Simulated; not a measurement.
## TiO₂: 5 runs along one coordinate

System: TiO₂ (6 atoms in the cell).
Method: DFT LDA, scalar-relativistic, plane waves, PAW, PAW set soft_1, no spin polarisation.

The 5 runs differ only in the geometry, by a strain of the cell at fixed fractional positions. Against run 3, the strain is εxx = η and εyy = η. The structure derives from an entry of the Crystallography Open Database.

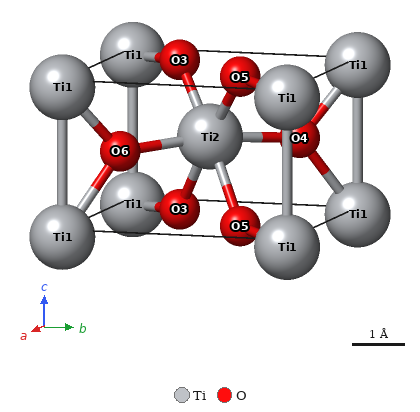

Figure 1. The structure of run 3 (ball-and-stick view of the cell of the calculation, seen slightly off an axis; atoms are numbered from 1 in the order of the input).

## Input of run 3
```yaml
crystal:
  lattice:
    - [4.5491223638, 0.0, 0.0]
    - [0.0, 4.5491223638, 0.0]
    - [0.0, 0.0, 2.9174869449]
  atoms:
    - { symbol: Ti, position: [0.0, 0.0, -0.0481236087] }
    - { symbol: Ti, position: [0.5, 0.5, 0.5481236087] }
    - { symbol: O, position: [0.3039457558, 0.3039457558, 0.0053747007] }
    - { symbol: O, position: [0.1960542442, 0.8039457558, 0.4946252993] }
    - { symbol: O, position: [0.6960542442, 0.6960542442, 0.0053747007] }
    - { symbol: O, position: [0.8039457558, 0.1960542442, 0.4946252993] }
basis:
  ecutwfc: 520.0
kpoints:
  mp_grid: { grid: [6, 6, 10] }
hamiltonian:
  xc: lda
  pseudopotentials: { kind: paw, paw: { folder: soft_1 } }
scf:
  occupations: { method: gaussian, width: 0.05 }
output:
  forces: true
  stress: true
  eigenvalues: true
```

Command:
```bash
dft run input.yaml --threads 4 --pin off --max-ram 8192MiB --backend cpu --events-out ev --progress --plain --runs-dir out
```

Run 4 differs from it as follows:
```diff
-    - [4.5491223638, 0.0, 0.0]
-    - [0.0, 4.5491223638, 0.0]
+    - [4.6705839309, 0.0, 0.0]
+    - [0.0, 4.6705839309, 0.0]
```

## Results, with one run withheld

| run | strain parameter η (%) | free energy per atom, from the lowest run given (meV) | pressure (GPa) | gap on the mesh (eV) |
| --- | --- | --- | --- | --- |
| 1 | −2.6700 | 31.53 | 17.25 | 2.22 |
| 2 | −1.3300 | 9.07 | 9.28 | 2.17 |
| 3 | 0.0000 | 0.00 | 2.30 | 2.14 |
| 4 | 2.6700 | ? | ? | ? |
| 5 | 4.0000 | 40.33 | −14.02 | 2.04 |

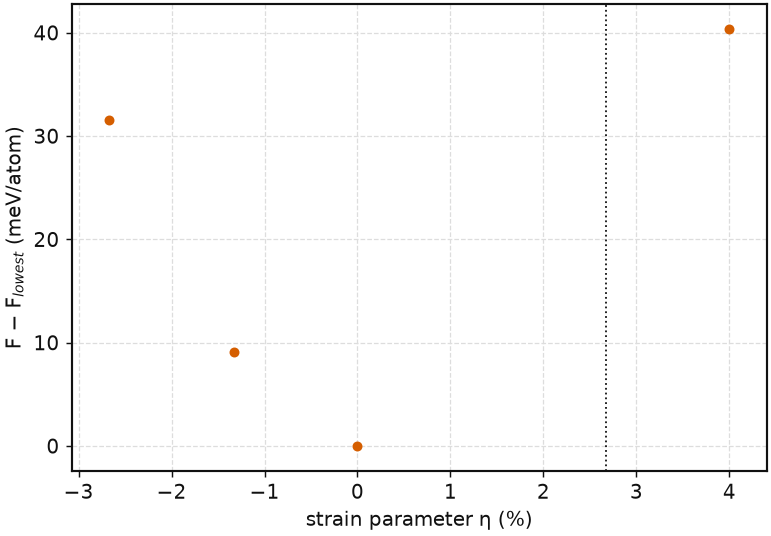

Figure 2. Free energy per atom of the runs given; the dotted line marks run 4.

Estimate the energy of run 4 from the others.

A quadratic polynomial in the coordinate, fitted to the 4 runs given, misses them by at most 0.49 meV per atom. With x = η − 0.0000, it reads F = −0.32672 − 3.0396 x + 3.303 x² (meV per atom). At run 4 it gives 15.10 meV per atom, and the run itself gives 16.73. The fit has its minimum at η = 0.4601 %. So low a polynomial doesn't follow these energies more closely. The gap on the mesh goes, without turning, from 2.22 eV in run 1 to 2.04 eV in run 5; run 4 has 2.09 eV. These are gaps of this functional on this mesh, which can miss the band edges; they aren't the measured gap.

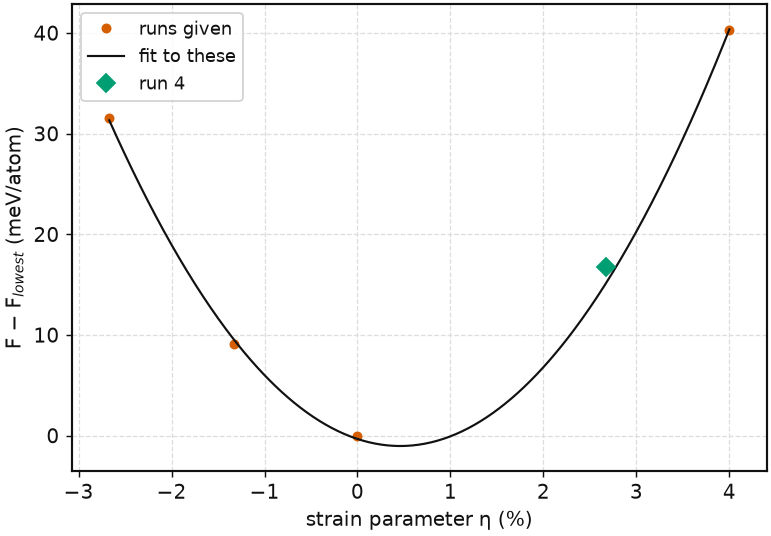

Figure 3. The fit and the withheld run.

## Output, shortened to warnings, some set-up lines, iterations and results (run 4)
```
Warning: [file] the record states the generating functional pbe (its physics header spells it `PBE`), which answers neither for hamiltonian.xc's functional nor for the lda family's — results may be inconsistent (PPs are generated against a specific XC)
Warning: [file] the record states the generating functional pbe (its physics header spells it `PBE`), which answers neither for hamiltonian.xc's functional nor for the lda family's — results may be inconsistent (PPs are generated against a specific XC)
Basis set: ecut = 520 eV, 1747 PW (Γ)
Symmetry: 8 space group operations
k-points: 60 of 360 (time reversal used)
Initial density: superposition of atomic densities (chi_scale 0.1, normalization cell, long waves kept (reshape's long-wave potential 0.00 eV rms))
[...]
SCF iter   1: F=—  HF=-7130.587332 eV  |F-HF|=—  |Δ(HF+E_count)|=         —  Δρ=5.13e-2  dr2=1.54e0  ethr=3.10e-3  ⟨swp⟩=5.2  Hψ=6208  notcnv=0
SCF iter   2: F=—  HF=-7130.415836 eV  |F-HF|=—  |Δ(HF+E_count)|=   1.71e-1  Δρ=3.04e-2  dr2=5.54e-1  ethr=3.10e-3  ⟨swp⟩=2.0  Hψ=2496  notcnv=0  defer=74
SCF iter   3: F=—  HF=-7130.294750 eV  |F-HF|=—  |Δ(HF+E_count)|=   1.21e-1  Δρ=4.75e-3  dr2=1.98e-2  ethr=1.15e-3  ⟨swp⟩=2.1  Hψ=2886  notcnv=0  defer=89
SCF iter   4: F=—  HF=-7130.292142 eV  |F-HF|=—  |Δ(HF+E_count)|=   2.61e-3  Δρ=1.75e-3  dr2=2.42e-3  ethr=4.12e-5  ⟨swp⟩=2.4  Hψ=2745  notcnv=0  defer=89
SCF iter   5: F=—  HF=-7130.292188 eV  |F-HF|=—  |Δ(HF+E_count)|=   4.66e-5  Δρ=5.24e-4  dr2=1.42e-4  ethr=5.05e-6  ⟨swp⟩=2.1  Hψ=2216  notcnv=0  defer=89
SCF iter   6: F=—  HF=-7130.292184 eV  |F-HF|=—  |Δ(HF+E_count)|=   4.11e-6  Δρ=1.22e-4  dr2=1.01e-5  ethr=2.95e-7  ⟨swp⟩=2.0  Hψ=2671  notcnv=0  defer=89
SCF iter   7: F=—  HF=-7130.292184 eV  |F-HF|=—  |Δ(HF+E_count)|=   1.29e-7  Δρ=2.67e-5  dr2=4.65e-7  ethr=2.11e-8  ⟨swp⟩=2.2  Hψ=2370  notcnv=0  defer=89
SCF iter   8: F=-7130.292184 eV  HF=-7130.292184 eV  |F-HF|=5.42e-10  |Δ(HF+E_count)|=   3.98e-8  Δρ=4.11e-6  dr2=8.80e-9  ethr=2.08e-10  ⟨swp⟩=8.4  Hψ=7001  notcnv=0
SCF 1 converged in 8 iterations: F = -7130.292184 eV  dr2 = 8.80e-9
SCF converged after 8 iterations
Free energy (F): -7130.292184 eV
Harris-Foulkes:  -7130.292184 eV  (|F-HF|=5.42e-10)
Internal energy: -7130.292184 eV  (E = F + TS)
E sigma→0 (E₀):  -7130.292184 eV
Fermi energy:    9.276724 eV
--- Per-component energies (eV) ---
  E_band       = -418.197362
  E_kinetic    = 1223.619577
  E_local      = -3262.630992  (includes V_loc(G=0)·N_el)
  E_nonlocal   = 340.257838
  E_hartree    = 1225.654987
  E_xc         = -511.831630
  E_vxc        = -652.106706  (∫ρ·V_xc dr)
  E_paw        = -2589.178481  (= ΣΔE_a)
  E_vpaw       = -518.646915  (= ΣTr[D̂ρ^β])
  E_aug_tail   = 0.000751  (compensation charges beyond the density's cutoff)
  E_ewald      = -3557.223821
  E_core_change = 1.039587  (= ΣΔE_core)
  E_smearing   = -0.000000  (= −TS)
  E_closure    = -0.000000  (closes the sum)
  Σ components = -7130.292184   (vs F -7130.292184, Δ=0.00e0)
--- Forces (eV/Å), atoms counted from 1 ---
  atom   1  Ti    -0.00000000     0.00000000     0.16071697
  atom   2  Ti    -0.00000000     0.00000000    -0.16071697
  atom   3  O      0.06439087     0.06439087    -0.15501164
  atom   4  O     -0.06439087     0.06439087     0.15501164
  atom   5  O     -0.06439087    -0.06439087    -0.15501164
  atom   6  O      0.06439087    -0.06439087     0.15501164
  max |Σ_I F_I| component: 4.16e-17 eV/Å
--- Stress (GPa, compression-positive) ---
      -10.994577       0.000000       0.000000
        0.000000     -10.994577      -0.000000
        0.000000      -0.000000      -5.879707
  P = ⅓ Tr σ = -9.2896 GPa (-92.896 kbar)
```

The program warns: the PAW datasets were made with another functional.

Cost: 5 timed runs behind this (LDA single point; inputs of 6 atoms) took 1.9 to 2.6 s of wall time each (median 2 s), on 4 threads of Intel Xeon 6975P-C (Granite Rapids). The hosts were shared with other jobs. The program was a development build.
